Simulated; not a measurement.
Geometry relaxation, with input and output: CH₅AlBF

CH₅AlBF, computed with RKS PBE0-D4/def2-TZVP.

Figures and captions count atoms from 1; the log counts them from 0 in places.

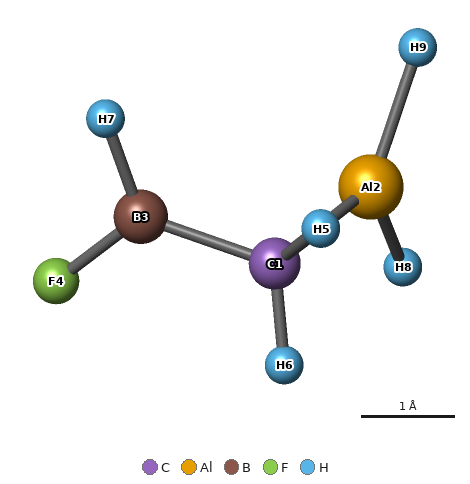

Figure 1. The input geometry (ball-and-stick view, seen at a tilt; atoms are numbered from 1 in the order of the input). Sticks mark near contacts.

**The input**
```yaml
crystal:
  periodic: [false, false, false]
  atoms:
    - {symbol: C, position_ang: [0.307288, 0.383091, -0.225725]}
    - {symbol: Al, position_ang: [-1.019413, -0.871156, 0.547246]}
    - {symbol: B, position_ang: [1.522515, 0.431395, 0.717585]}
    - {symbol: F, position_ang: [2.569473, -0.391340, 0.520909]}
    - {symbol: H, position_ang: [-0.232238, 1.354555, -0.240589]}
    - {symbol: H, position_ang: [0.542452, 0.012987, -1.245144]}
    - {symbol: H, position_ang: [1.584260, 1.143676, 1.710426]}
    - {symbol: H, position_ang: [-1.152767, -2.342729, -0.066310]}
    - {symbol: H, position_ang: [-1.958057, -0.380933, 1.746697]}
basis:
  gaussian: {orbitals: def2-TZVP}
hamiltonian: {xc: pbe0, dispersion: d4}
relax: {f_tol: 0.005, max_steps: 200}
```

Launch command:
```bash
dft run in.yaml --threads 2 --pin off --events-out ev --progress --plain --max-ram 4352MiB
```

**Output**
```
Functional definition: PBE0
  name "PBE0"
  cite "Adamo & Barone, J. Chem. Phys. 110, 6158 (1999) doi:10.1063/1.478522"
  cite "Perdew, Burke & Ernzerhof, Phys. Rev. Lett. 77, 3865 (1996) doi:10.1103/PhysRevLett.77.3865"
  parent pbe
  parameter a = 0.25
  parameter kappa = 0.804
  parameter beta = 0.06672455060314922
  exchange = (1 - a)*pbe_x(kappa = kappa, mu = beta*pi^2/3) + a*exact_x
  correlation = pbe_c(beta = beta)
1004 factors; their error is unknown
mean field evaluation 1: about -11097.2396 eV, gradient 5.5e1 eV
mean field evaluation 2: about -11093.5735 eV, gradient 6.4e1 eV
mean field evaluation 4: about -11103.7055 eV, gradient 1.1e0 eV
mean field evaluation 8: about -11103.7241 eV, gradient 3.4e-2 eV
mean field -11103.72410564 eV, -408.0543345079 hartree, gradient 2.5e-5 eV, S^2 0.000000; 0 other end points of the search recorded, 0 dependent functions left out
the calculation of the forces begins
reference -11103.72414247 eV, -408.0543358612 hartree; 19, 19 occupied and 141, 141 virtual orbitals, 1004 factors
relax step   1: F+E_penalty+E_count = -11103.84226900 eV  Δ(F+E_penalty+E_count) = +0.000e0 eV  max|allowed force component| = 4.815e-1 eV/Å  Δτ_max = 0.0000 Å  (26 SCF iters, accepted)
these checks for a lower state are left out or cut short: starts, cluster_reference, orbital_swaps, neighbouring_geometries, increment
1004 factors; their error is unknown
mean field evaluation 16: about -11103.7246 eV, gradient 1.4e0 eV
mean field -11103.74574436 eV, -408.0551297161 hartree, gradient 1.5e-5 eV, S^2 0.000000; 0 other end points of the search recorded, 0 dependent functions left out
[... from here on the field's lines of each further geometry are left out, up to the last ...]
relax step   2: F+E_penalty+E_count = -11103.86402917 eV  Δ(F+E_penalty+E_count) = -2.176e-2 eV  max|allowed force component| = 1.365e-1 eV/Å  Δτ_max = 0.0230 Å  (31 SCF iters, accepted)
relax step   3: F+E_penalty+E_count = -11103.86147622 eV  Δ(F+E_penalty+E_count) = +2.553e-3 eV  max|allowed force component| = 2.390e-1 eV/Å  Δτ_max = 0.0376 Å  (31 SCF iters, rejected (line search))
relax step   4: F+E_penalty+E_count = -11103.86690629 eV  Δ(F+E_penalty+E_count) = -2.877e-3 eV  max|allowed force component| = 2.702e-2 eV/Å  Δτ_max = 0.0156 Å  (32 SCF iters, accepted)
relax step   5: F+E_penalty+E_count = -11103.86702434 eV  Δ(F+E_penalty+E_count) = -1.181e-4 eV  max|allowed force component| = 1.910e-2 eV/Å  Δτ_max = 0.0041 Å  (23 SCF iters, accepted)
relax step   6: F+E_penalty+E_count = -11103.86713774 eV  Δ(F+E_penalty+E_count) = -1.134e-4 eV  max|allowed force component| = 9.575e-3 eV/Å  Δτ_max = 0.0095 Å  (32 SCF iters, accepted)
relax step   7: F+E_penalty+E_count = -11103.86714143 eV  Δ(F+E_penalty+E_count) = -3.681e-6 eV  max|allowed force component| = 1.052e-2 eV/Å  Δτ_max = 0.0016 Å  (23 SCF iters, accepted)
relax step   8: F+E_penalty+E_count = -11103.86714022 eV  Δ(F+E_penalty+E_count) = +1.202e-6 eV  max|allowed force component| = 1.520e-2 eV/Å  Δτ_max = 0.0078 Å  (24 SCF iters, rejected (line search))
relax step   9: F+E_penalty+E_count = -11103.86716787 eV  Δ(F+E_penalty+E_count) = -2.644e-5 eV  max|allowed force component| = 4.582e-3 eV/Å  Δτ_max = 0.0039 Å  (23 SCF iters, accepted)
relax step  10: F+E_penalty+E_count = -11103.86717909 eV  Δ(F+E_penalty+E_count) = -1.122e-5 eV  max|allowed force component| = 6.190e-3 eV/Å  Δτ_max = 0.0057 Å  (31 SCF iters, accepted)
relax step  11: F+E_penalty+E_count = -11103.86717223 eV  Δ(F+E_penalty+E_count) = +6.854e-6 eV  max|allowed force component| = 9.253e-3 eV/Å  Δτ_max = 0.0099 Å  (32 SCF iters, rejected (line search))
relax step  12: F+E_penalty+E_count = -11103.86719328 eV  Δ(F+E_penalty+E_count) = -1.420e-5 eV  max|allowed force component| = 2.611e-3 eV/Å  Δτ_max = 0.0049 Å  (23 SCF iters, accepted)
relax step  13: F+E_penalty+E_count = -11103.86722898 eV  Δ(F+E_penalty+E_count) = -3.569e-5 eV  max|allowed force component| = 6.666e-3 eV/Å  Δτ_max = 0.0262 Å  (31 SCF iters, accepted)
relax step  14: F+E_penalty+E_count = -11103.86724196 eV  Δ(F+E_penalty+E_count) = -1.298e-5 eV  max|allowed force component| = 7.066e-3 eV/Å  Δτ_max = 0.0125 Å  (32 SCF iters, accepted)
relax step  15: F+E_penalty+E_count = -11103.86725776 eV  Δ(F+E_penalty+E_count) = -1.580e-5 eV  max|allowed force component| = 5.839e-3 eV/Å  Δτ_max = 0.0182 Å  (30 SCF iters, accepted)
relax step  16: F+E_penalty+E_count = -11103.86725962 eV  Δ(F+E_penalty+E_count) = -1.869e-6 eV  max|allowed force component| = 9.239e-3 eV/Å  Δτ_max = 0.0083 Å  (31 SCF iters, accepted)
the calculation of the forces begins
reference -11103.74915054 eV, -408.0552548907 hartree; 19, 19 occupied and 141, 141 virtual orbitals, 1004 factors
relax step  17: F+E_penalty+E_count = -11103.86726612 eV  Δ(F+E_penalty+E_count) = -6.501e-6 eV  max|allowed force component| = 2.932e-3 eV/Å  Δτ_max = 0.0021 Å  (23 SCF iters, accepted)
1004 factors; their error is unknown
mean field evaluation 128: about -11103.7317 eV, gradient 6.7e-1 eV
```

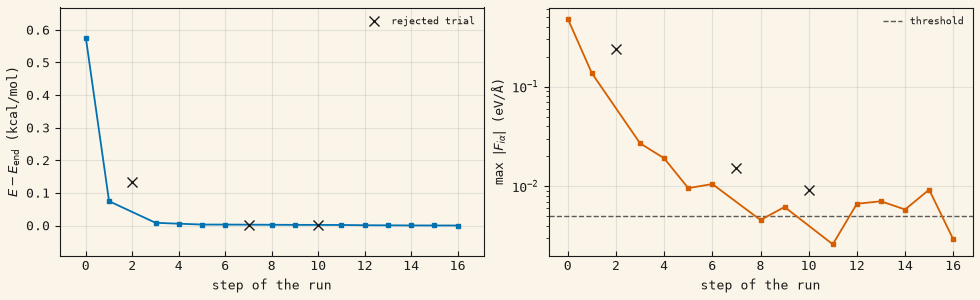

Figure 2. Progress of the relaxation, step by step (the first geometry is step 0 here and step 1 in the log).

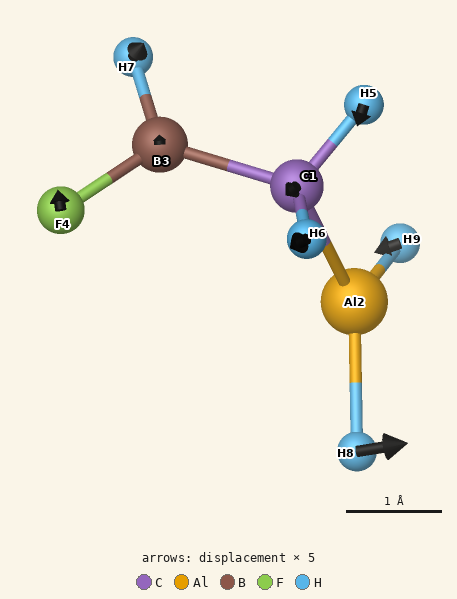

Figure 3. The starting structure with the displacements as black arrows, magnified 5 times (ball-and-stick view, seen at a tilt). The two geometries are laid on each other by the best rigid fit. The energy falls by 0.58 kcal/mol in 16 geometry steps. The largest force component goes from 0.48 to 0.0029 eV/Å. The line search rejected the trial steps at points 2, 7, 10 (counted from 0) and went back. H8 moves most after the best rigid fit: 0.11 Å. By element the largest moves are H 0.11 Å, F 0.04 Å, C 0.04 Å, B 0.02 Å, Al 0.01 Å. Distances before and after: B3–H7 1.223 → 1.202 Å, C1–H6 1.110 → 1.094 Å, Al2–H8 1.600 → 1.584 Å, C1–H5 1.111 → 1.096 Å. Among the angles that change: Al2–C1–B3 108.0° → 110.5°. (Atoms are counted from 1 in the order of the input.)

```
mean field -11103.74911368 eV, -408.0552535363 hartree, gradient 1.4e-5 eV, S^2 0.000000; 1 other end points of the search recorded, 0 dependent functions left out
the calculation of the forces begins
reference -11103.74915054 eV, -408.0552548907 hartree; 19, 19 occupied and 141, 141 virtual orbitals, 1004 factors
Total energy: -11103.86730298 eV, -408.0595969130 hartree
Atom 0 at     0.317426     0.355654    -0.203880 Å, force     0.000029     0.001279     0.000015 eV/Å
Atom 1 at    -1.025314    -0.876325     0.540728 Å, force    -0.002024    -0.002725     0.001104 eV/Å
Atom 2 at     1.527159     0.451567     0.722853 Å, force     0.000678    -0.002932    -0.000088 eV/Å
Atom 3 at     2.578028    -0.352358     0.540213 Å, force    -0.000417     0.001622     0.000463 eV/Å
Atom 4 at    -0.225105     1.307299    -0.246983 Å, force     0.000498    -0.000518    -0.000197 eV/Å
Atom 5 at     0.556285    -0.019340    -1.203038 Å, force    -0.000505     0.000300     0.000226 eV/Å
Atom 6 at     1.584782     1.183075     1.674722 Å, force     0.000102     0.000612    -0.000495 eV/Å
Atom 7 at    -1.235642    -2.297264    -0.128084 Å, force     0.000425     0.002807     0.000926 eV/Å
Atom 8 at    -1.914105    -0.412762     1.768563 Å, force     0.001214    -0.000445    -0.001954 eV/Å
Dipole moment:    -0.285754     0.125344    -0.144856 e Å
```

**Trajectory as extended XYZ (Å, eV, eV/Å), 17 frames, from step=1 to step=17**
```
9
Properties=species:S:1:pos:R:3:forces:R:3 step=1 energy=-11103.84227
C     0.3073    0.3831   -0.2257    0.0795   0.1329  -0.1022
Al   -1.0194   -0.8712    0.5472   -0.0433  -0.0332  -0.0281
B     1.5225    0.4314    0.7176    0.1168   0.0352   0.0669
F     2.5695   -0.3913    0.5209   -0.3771   0.2818   0.0617
H    -0.2322    1.3546   -0.2406    0.2496  -0.4507  -0.0209
H     0.5425    0.0130   -1.2451   -0.1263   0.1913   0.4815
H     1.5843    1.1437    1.7104   -0.0227  -0.2841  -0.3902
H    -1.1528   -2.3427   -0.0663    0.0059   0.1933   0.0860
H    -1.9581   -0.3809    1.7467    0.1176  -0.0665  -0.1547
9
Properties=species:S:1:pos:R:3:forces:R:3 step=2 energy=-11103.86403
C     0.3094    0.3783   -0.2132    0.0296   0.0485  -0.0238
Al   -1.0205   -0.8718    0.5432    0.0401   0.0320  -0.0160
B     1.5266    0.4417    0.7125   -0.0022  -0.1203   0.0847
F     2.5640   -0.3838    0.5203   -0.1168   0.1345  -0.0029
H    -0.2265    1.3383   -0.2351    0.0574  -0.1260  -0.0080
H     0.5385    0.0124   -1.2225   -0.0318   0.0482   0.1216
H     1.5871    1.1422    1.6945    0.0161  -0.0397  -0.1365
H    -1.1609   -2.3293   -0.0655    0.0001   0.0270   0.0000
H    -1.9542   -0.3884    1.7309    0.0075  -0.0042  -0.0191
9
Properties=species:S:1:pos:R:3:forces:R:3 step=3 energy=-11103.86148 accepted=F
C     0.3105    0.3682   -0.2015   -0.0587  -0.1254   0.1031
Al   -1.0267   -0.8729    0.5410    0.0027   0.0337  -0.0268
B     1.5181    0.4248    0.7285    0.2233   0.2072  -0.2390
F     2.5796   -0.3551    0.5016   -0.0754  -0.0604   0.0666
H    -0.2216    1.3227   -0.2257   -0.0382   0.0675   0.0289
H     0.5423    0.0082   -1.2052    0.0347  -0.0397  -0.0572
H     1.5981    1.1517    1.6792   -0.0529  -0.0459   0.1112
H    -1.1735   -2.3223   -0.0712   -0.0051  -0.0481  -0.0233
H    -1.9632   -0.3857    1.7184   -0.0304   0.0111   0.0366
9
Properties=species:S:1:pos:R:3:forces:R:3 step=4 energy=-11103.86691
C     0.3105    0.3718   -0.2043   -0.0070  -0.0177   0.0270
Al   -1.0229   -0.8723    0.5428    0.0184   0.0214  -0.0132
B     1.5263    0.4390    0.7165    0.0260  -0.0193  -0.0079
F     2.5695   -0.3709    0.5135   -0.0172   0.0137   0.0001
H    -0.2251    1.3268   -0.2286   -0.0104   0.0093   0.0022
H     0.5390    0.0079   -1.2096    0.0052  -0.0087  -0.0115
H     1.5948    1.1485    1.6838   -0.0006   0.0106   0.0023
H    -1.1680   -2.3233   -0.0730   -0.0033  -0.0129  -0.0096
H    -1.9604   -0.3881    1.7238   -0.0111   0.0036   0.0106
9
Properties=species:S:1:pos:R:3:forces:R:3 step=5 energy=-11103.86702
C     0.3108    0.3703   -0.2022   -0.0068  -0.0150   0.0191
Al   -1.0236   -0.8724    0.5429    0.0054   0.0095  -0.0083
B     1.5277    0.4395    0.7167    0.0187  -0.0042  -0.0068
F     2.5717   -0.3684    0.5123   -0.0057   0.0024  -0.0002
H    -0.2257    1.3248   -0.2270   -0.0075   0.0100   0.0013
H     0.5391    0.0056   -1.2074    0.0042  -0.0062  -0.0104
H     1.5972    1.1511    1.6825   -0.0012   0.0086   0.0051
H    -1.1707   -2.3226   -0.0760   -0.0023  -0.0061  -0.0049
H    -1.9631   -0.3883    1.7233   -0.0048   0.0009   0.0052
9
Properties=species:S:1:pos:R:3:forces:R:3 step=6 energy=-11103.86714
C     0.3116    0.3670   -0.1980   -0.0070  -0.0072   0.0001
Al   -1.0263   -0.8730    0.5420   -0.0046  -0.0077   0.0053
B     1.5313    0.4415    0.7171    0.0007   0.0096   0.0028
F     2.5763   -0.3636    0.5108    0.0074  -0.0079  -0.0008
H    -0.2263    1.3212   -0.2244    0.0006   0.0053  -0.0011
H     0.5398    0.0008   -1.2030    0.0016   0.0014  -0.0038
H     1.6022    1.1573    1.6799   -0.0003   0.0028   0.0015
H    -1.1778   -2.3215   -0.0822   -0.0010   0.0051  -0.0002
H    -1.9672   -0.3902    1.7230    0.0025  -0.0014  -0.0038
9
Properties=species:S:1:pos:R:3:forces:R:3 step=7 energy=-11103.86714
C     0.3114    0.3671   -0.1980   -0.0054  -0.0053   0.0021
Al   -1.0262   -0.8732    0.5419   -0.0059  -0.0084   0.0052
B     1.5313    0.4414    0.7170   -0.0022   0.0105   0.0021
F     2.5756   -0.3647    0.5117    0.0097  -0.0090  -0.0014
H    -0.2262    1.3214   -0.2238    0.0001   0.0054  -0.0022
H     0.5397    0.0014   -1.2031    0.0012   0.0000  -0.0049
H     1.6027    1.1584    1.6789    0.0004   0.0029   0.0032
H    -1.1775   -2.3217   -0.0824   -0.0008   0.0054   0.0000
H    -1.9672   -0.3906    1.7229    0.0029  -0.0016  -0.0040
9
Properties=species:S:1:pos:R:3:forces:R:3 step=8 energy=-11103.86714 accepted=F
C     0.3116    0.3654   -0.1962    0.0059   0.0000   0.0010
Al   -1.0256   -0.8752    0.5439   -0.0152   0.0019  -0.0096
B     1.5329    0.4432    0.7170   -0.0080   0.0059   0.0034
F     2.5773   -0.3632    0.5125    0.0069  -0.0048  -0.0006
H    -0.2263    1.3198   -0.2236    0.0001  -0.0018  -0.0005
H     0.5399   -0.0012   -1.2013   -0.0008   0.0007   0.0011
H     1.6050    1.1628    1.6772    0.0014   0.0002  -0.0015
H    -1.1829   -2.3198   -0.0877    0.0032   0.0019   0.0050
H    -1.9682   -0.3922    1.7233    0.0064  -0.0039   0.0018
9
Properties=species:S:1:pos:R:3:forces:R:3 step=9 energy=-11103.86717
C     0.3113    0.3662   -0.1971   -0.0016  -0.0013   0.0010
Al   -1.0269   -0.8741    0.5421   -0.0002  -0.0010   0.0003
B     1.5319    0.4423    0.7172   -0.0012   0.0046  -0.0001
F     2.5760   -0.3648    0.5129    0.0012  -0.0018   0.0006
H    -0.2259    1.3210   -0.2240    0.0011  -0.0003  -0.0010
H     0.5399    0.0003   -1.2023    0.0002   0.0002   0.0007
H     1.6043    1.1617    1.6776    0.0005  -0.0008  -0.0008
H    -1.1801   -2.3208   -0.0852   -0.0010   0.0016  -0.0002
H    -1.9670   -0.3923    1.7238    0.0010  -0.0012  -0.0005
9
Properties=species:S:1:pos:R:3:forces:R:3 step=10 energy=-11103.86718
C     0.3114    0.3654   -0.1963    0.0035   0.0037  -0.0017
Al   -1.0273   -0.8747    0.5422    0.0001   0.0003  -0.0004
B     1.5326    0.4439    0.7172   -0.0062  -0.0049   0.0054
F     2.5758   -0.3651    0.5152    0.0008   0.0019  -0.0009
H    -0.2254    1.3204   -0.2249    0.0000  -0.0020  -0.0009
H     0.5404   -0.0014   -1.2011   -0.0006   0.0001   0.0012
H     1.6057    1.1656    1.6758    0.0013   0.0007  -0.0032
H    -1.1840   -2.3193   -0.0890    0.0000   0.0001  -0.0007
H    -1.9657   -0.3953    1.7260    0.0010   0.0002   0.0012
9
Properties=species:S:1:pos:R:3:forces:R:3 step=11 energy=-11103.86717 accepted=F
C     0.3114    0.3639   -0.1951    0.0052   0.0012  -0.0003
Al   -1.0281   -0.8759    0.5422   -0.0021   0.0032  -0.0041
B     1.5326    0.4447    0.7187    0.0057   0.0093  -0.0091
F     2.5761   -0.3645    0.5184   -0.0060  -0.0004   0.0039
H    -0.2248    1.3192   -0.2264   -0.0004  -0.0043   0.0017
H     0.5417   -0.0043   -1.1992   -0.0004  -0.0003   0.0037
H     1.6081    1.1724    1.6725   -0.0036  -0.0070   0.0002
H    -1.1905   -2.3166   -0.0959    0.0008  -0.0021   0.0003
H    -1.9629   -0.3994    1.7299    0.0008   0.0004   0.0037
9
Properties=species:S:1:pos:R:3:forces:R:3 step=12 energy=-11103.86719
C     0.3118    0.3647   -0.1967    0.0022   0.0004  -0.0022
Al   -1.0273   -0.8748    0.5420   -0.0004   0.0002   0.0003
B     1.5322    0.4442    0.7178   -0.0026  -0.0005   0.0026
F     2.5763   -0.3637    0.5166   -0.0002   0.0005  -0.0001
H    -0.2257    1.3192   -0.2265    0.0004  -0.0003  -0.0001
H     0.5417   -0.0027   -1.2012   -0.0005   0.0001   0.0010
H     1.6042    1.1666    1.6759    0.0003  -0.0001  -0.0016
H    -1.1877   -2.3178   -0.0918   -0.0002  -0.0002  -0.0007
H    -1.9621   -0.3961    1.7290    0.0011  -0.0001   0.0007
9
Properties=species:S:1:pos:R:3:forces:R:3 step=13 energy=-11103.86723
C     0.3139    0.3608   -0.1984    0.0016  -0.0067  -0.0061
Al   -1.0272   -0.8757    0.5413   -0.0027  -0.0011   0.0035
B     1.5305    0.4471    0.7203    0.0064   0.0067  -0.0032
F     2.5779   -0.3583    0.5250   -0.0041  -0.0012   0.0017
H    -0.2261    1.3138   -0.2344    0.0010   0.0037   0.0025
H     0.5478   -0.0101   -1.2005   -0.0011   0.0006   0.0011
H     1.5986    1.1742    1.6749   -0.0028  -0.0015   0.0021
H    -1.2072   -2.3098   -0.1075   -0.0004   0.0014   0.0008
H    -1.9446   -0.4024    1.7443    0.0022  -0.0019  -0.0024
9
Properties=species:S:1:pos:R:3:forces:R:3 step=14 energy=-11103.86724
C     0.3150    0.3590   -0.1996    0.0016  -0.0068  -0.0068
Al   -1.0268   -0.8760    0.5411   -0.0048  -0.0028   0.0042
B     1.5296    0.4487    0.7213    0.0071   0.0053  -0.0029
F     2.5783   -0.3560    0.5294   -0.0040  -0.0008   0.0017
H    -0.2261    1.3114   -0.2384    0.0011   0.0041   0.0026
H     0.5507   -0.0134   -1.2007   -0.0015   0.0008   0.0010
H     1.5950    1.1774    1.6747   -0.0029  -0.0007   0.0023
H    -1.2166   -2.3059   -0.1146    0.0002   0.0033   0.0018
H    -1.9356   -0.4057    1.7520    0.0033  -0.0023  -0.0039
9
Properties=species:S:1:pos:R:3:forces:R:3 step=15 energy=-11103.86726
C     0.3165    0.3567   -0.2019    0.0008  -0.0026  -0.0055
Al   -1.0263   -0.8762    0.5406   -0.0041  -0.0056   0.0052
B     1.5282    0.4508    0.7224    0.0046  -0.0008  -0.0008
F     2.5782   -0.3535    0.5363   -0.0027   0.0013   0.0012
H    -0.2256    1.3085   -0.2442    0.0011   0.0022   0.0014
H     0.5546   -0.0177   -1.2015   -0.0015   0.0011   0.0010
H     1.5893    1.1818    1.6744   -0.0017   0.0005   0.0007
H    -1.2293   -2.3003   -0.1241    0.0002   0.0058   0.0023
H    -1.9220   -0.4106    1.7631    0.0033  -0.0019  -0.0056
9
Properties=species:S:1:pos:R:3:forces:R:3 step=16 energy=-11103.86726
C     0.3174    0.3556   -0.2033    0.0030   0.0001  -0.0011
Al   -1.0249   -0.8768    0.5414   -0.0092  -0.0017  -0.0016
B     1.5276    0.4518    0.7228    0.0017  -0.0030  -0.0003
F     2.5785   -0.3519    0.5394   -0.0007   0.0016   0.0007
H    -0.2255    1.3069   -0.2465    0.0002  -0.0001   0.0008
H     0.5562   -0.0196   -1.2024   -0.0012   0.0004   0.0007
H     1.5858    1.1832    1.6746   -0.0004   0.0011  -0.0001
H    -1.2358   -2.2974   -0.1284    0.0023   0.0041   0.0036
H    -1.9158   -0.4123    1.7676    0.0044  -0.0024  -0.0027
9
Properties=species:S:1:pos:R:3:forces:R:3 step=17 energy=-11103.86727
C     0.3174    0.3557   -0.2039    0.0000   0.0013   0.0000
Al   -1.0253   -0.8763    0.5407   -0.0020  -0.0027   0.0011
B     1.5272    0.4516    0.7229    0.0007  -0.0029  -0.0001
F     2.5780   -0.3524    0.5402   -0.0004   0.0016   0.0005
H    -0.2251    1.3073   -0.2470    0.0005  -0.0005  -0.0002
H     0.5563   -0.0193   -1.2030   -0.0005   0.0003   0.0002
H     1.5848    1.1831    1.6747    0.0001   0.0006  -0.0005
H    -1.2356   -2.2973   -0.1281    0.0004   0.0028   0.0009
H    -1.9141   -0.4128    1.7686    0.0012  -0.0004  -0.0020
```

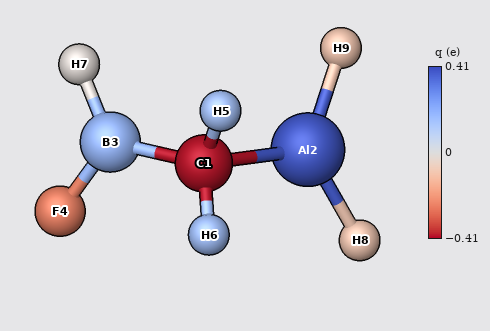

Figure 4. Mulliken charges, as the colour of each atom (ball-and-stick view, seen at a tilt; atoms are numbered from 1 in the order of the input). By element: C −0.39, Al +0.38, B +0.17, F −0.25 and H −0.09 to +0.15 e.

**Results in brief**

```json
{"quantity": "outcome", "value": "converged"}
{"quantity": "total energy", "value": "−11103.8673 eV"}
{"quantity": "mean-field energy", "value": "−11103.7492 eV"}
{"quantity": "dispersion energy", "value": "−0.1182 eV"}
{"quantity": "SCF solution under orbital rotations", "value": "stable"}
{"quantity": "largest force (length of the vector) at the end", "value": "0.004 eV/Å"}
{"quantity": "dipole moment", "value": "1.65 D"}
{"quantity": "hardware", "value": "2 threads of Arm Neoverse V1, 23 GiB of memory available, shared host"}
{"quantity": "wall time", "value": "56 s (CPU time 1.8 min)"}
{"quantity": "peak memory", "value": "0.32 GiB"}
```
